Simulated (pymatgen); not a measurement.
# SiAs₂: powder lines when the lattice is scaled

SiAs₂ (space group Pa3̄, No. 205); a = 6.023 Å. Kinematic patterns for Cu Kα radiation (1.5418 Å), computed for this cell and for copies with all axes scaled by −1.0 % and +0.5 %.

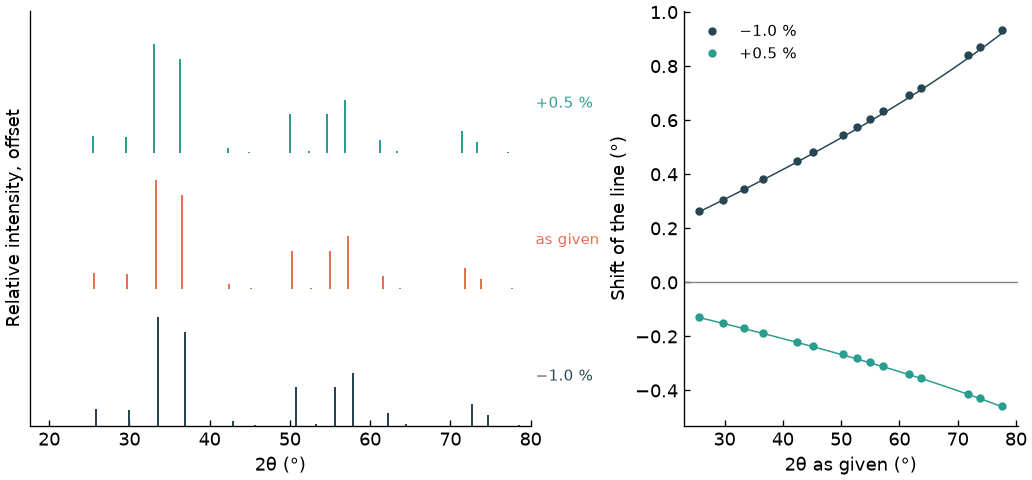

When every axis shrinks by 1.0 %, (111) at 25.62° moves by 0.26° and (422) at 77.66° by 0.93°. Differentiating Bragg's law gives Δ(2θ) = −2 tan θ · Δd/d (the curves on the right), so the same strain shifts lines at high angles most. That's why lattice constants are best taken from them.

What the underlying runs cost (pymatgen, X-ray powder pattern, SiAs2): 3 runs, 1.4 to 1.5 s each, on 1 thread of Arm Neoverse V1, shared host.
